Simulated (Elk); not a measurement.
**Energy of Ge along an even scaling of the cell**

System: Ge (I4₁/amd, 2 atoms in the cell).
Method: Kohn-Sham DFT of a periodic cell, LDA, APW+lo converged, no spin polarisation (Elk 11.2.3 (patched build)).

The 7 runs differ only in the geometry, by an even scaling of the cell at fixed fractional positions. The structure derives from a Materials Project entry.

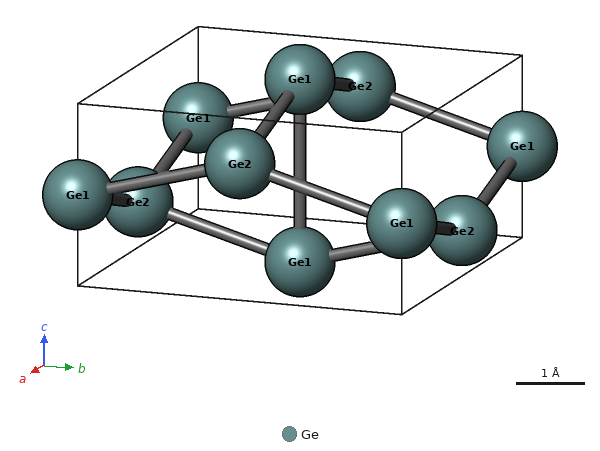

Figure 1. The structure of run 4 (ball-and-stick view of the cell 2 times as large as that of the calculation, set on its symmetry axes, seen slightly off an axis; atoms are numbered from 1 in the order of the input). An atom can appear more than once, as a periodic image.

### Input file (elk.in) of run 4
```
tasks
  0

xctype
  3

rgkmax
  10.0

gmaxvr
  20.0

lmaxapw
  10

lmaxo
  10

nrmtscf
  1.5

nxlo
  2

lorbcnd
  .true.

nempty
  8

epspot
  1e-06

epsengy
  1e-05

maxscl
  120

stype
  3

swidth
  0.001837466

tforce
  .true.

sppath
  './'

avec
  -4.86508047957 4.86508047957 2.64072717874
  4.86508047957 -4.86508047957 2.64072717874
  4.86508047957 4.86508047957 -2.64072717874

atoms
  1
  'Ge.in'
  2
  0.5000000000 0.5000000000 0.0000000000   0.000 0.000 0.000
  0.2500000000 0.7500000000 0.5000000000   0.000 0.000 0.000

ngridk
  11 11 11
```

### Species file Ge.in of run 4
```
 'Ge'                                       : spsymb
 'germanium'                                : spname
  -32.0000                                  : spzn
   132414.6196                              : spmass
  0.353553E-06    2.3600    46.1060    500    : rminsp, rmt, rmaxsp, nrmt
  12                                        : nstsp
   1   0   1   2.00000  T                   : nsp, lsp, ksp, occsp, spcore
   2   0   1   2.00000  T
   2   1   1   2.00000  T
   2   1   2   4.00000  T
   3   0   1   2.00000  T
   3   1   1   2.00000  T
   3   1   2   4.00000  T
   3   2   2   4.00000  F
   3   2   3   6.00000  F
   4   0   1   2.00000  F
   4   1   1   1.00000  F
   4   1   2   1.00000  F
   1                                        : apword
    0.1500   0  F                           : apwe0, apwdm, apwve
   0                                        : nlx
   5                                        : nlorb
   0   2                                    : lorbl, lorbord
    0.1500   0  F                           : lorbe0, lorbdm, lorbve
    0.1500   1  F
   1   2                                    : lorbl, lorbord
    0.1500   0  F                           : lorbe0, lorbdm, lorbve
    0.1500   1  F
   2   2                                    : lorbl, lorbord
    0.1500   0  F                           : lorbe0, lorbdm, lorbve
    0.1500   1  F
   2   2                                    : lorbl, lorbord
    0.1500   0  F                           : lorbe0, lorbdm, lorbve
   -1.0759   0  T
   0   2                                    : lorbl, lorbord
    0.1500   0  F                           : lorbe0, lorbdm, lorbve
   -0.4380   0  T
```

Command:
```bash
OMP_NUM_THREADS=2 elk
```

Run 6 has the same physical settings and fractional positions; its lattice vectors (Å) are:
```
  -2.608368    2.608368    1.415802
   2.608368   -2.608368    1.415802
   2.608368    2.608368   -1.415802
```

### Results, with one run withheld

| run | volume per atom (Å³) | free energy per atom, from the lowest run given (meV) |
| --- | --- | --- |
| 1 | 17.413 | 3.95 |
| 2 | 17.783 | 0.00 |
| 3 | 18.154 | 0.17 |
| 4 | 18.524 | 4.06 |
| 5 | 18.895 | 11.28 |
| 6 | 19.265 | ? |
| 7 | 19.636 | 34.37 |

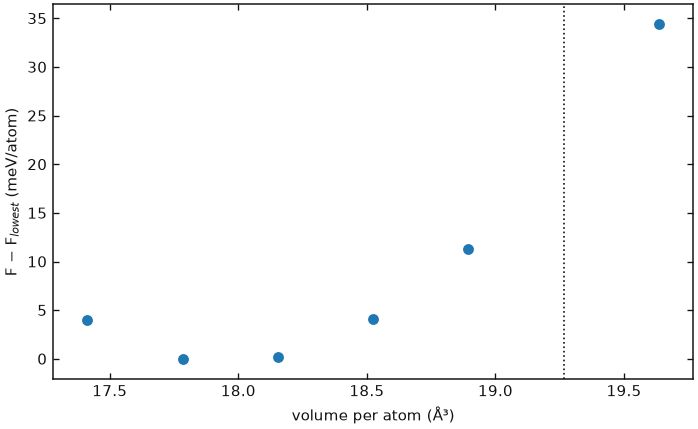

Figure 2. Free energy per atom of the runs given; the dotted line marks run 6.

Estimate the energy of run 6 from the others.

A cubic polynomial in V^(−2/3) (the Birch–Murnaghan form), fitted to the 6 runs given, misses them by under 0.01 meV per atom. With x = V^(−2/3) − 0.14360 Å⁻², it reads F = 2.0934 − 2206.2 x + 4.8515e+05 x² + 4.5386e+05 x³ (meV per atom). At run 6 it gives 21.47 meV per atom, and the run itself gives 21.49. The fit has its minimum at 17.950 Å³ per atom, where V d²F/dV² gives 82.4 GPa. Cell shape and fractional positions are held, so this is the stiffness under even scaling; the relaxed bulk modulus wasn't computed.

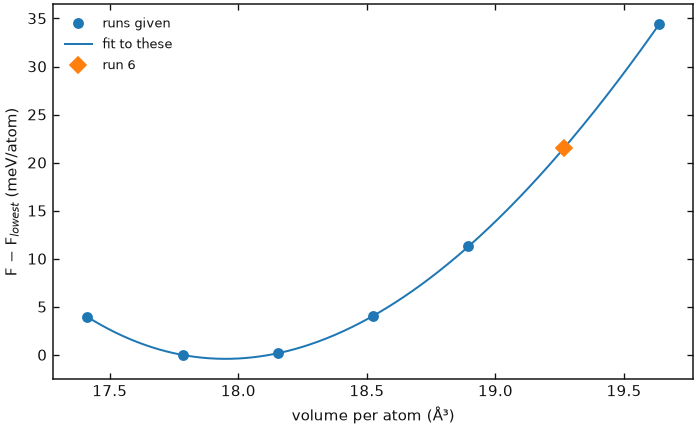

Figure 3. The fit and the withheld run.

### End of the output (run 6)
```
[...]



Charges :
 core                        :    36.00000000
 valence                     :    28.00000000
 interstitial                :    3.266462107
 muffin-tins (core leakage)
  species : 1 (Ge)
   atom 1                    :    30.36676895     (  0.4286761178E-03)
   atom 2                    :    30.36676895     (  0.4286761178E-03)
 total in muffin-tins        :    60.73353789
 total calculated charge     :    63.99914294
 total charge                :    64.00000000
 error                       :   0.8570601036E-03

┌──────────────────────────────┐
│ Self-consistent loop stopped │
└──────────────────────────────┘

Warning : core states of species 1 leak from the muffin-tin :   0.4286761178E-03

Wrote STATE.OUT

Forces :
 species :    1 (Ge)
  atom :    1
   Hellmann-Feynman          :     0.00000000   -0.00000000   -0.00000000
   IBS                       :    -0.00000000    0.00000000    0.00000000
   total force               :    -0.00000000   -0.00000000    0.00000000
   total magnitude           :     0.00000000
  atom :    2
   Hellmann-Feynman          :     0.00000000    0.00000000    0.00000000
   IBS                       :     0.00000000   -0.00000000   -0.00000000
   total force               :     0.00000000    0.00000000    0.00000000
   total magnitude           :     0.00000000
```

The program warns: core states of species 1 leak from the muffin-tin.

Run times: 7 timed runs behind this (LDA equation of state; inputs of 2 atoms) took 2.3 to 2.5 min of wall time each (median 2.4 min), on 2 threads of Arm Neoverse V2. The hosts were shared with other jobs, which can slow a run.
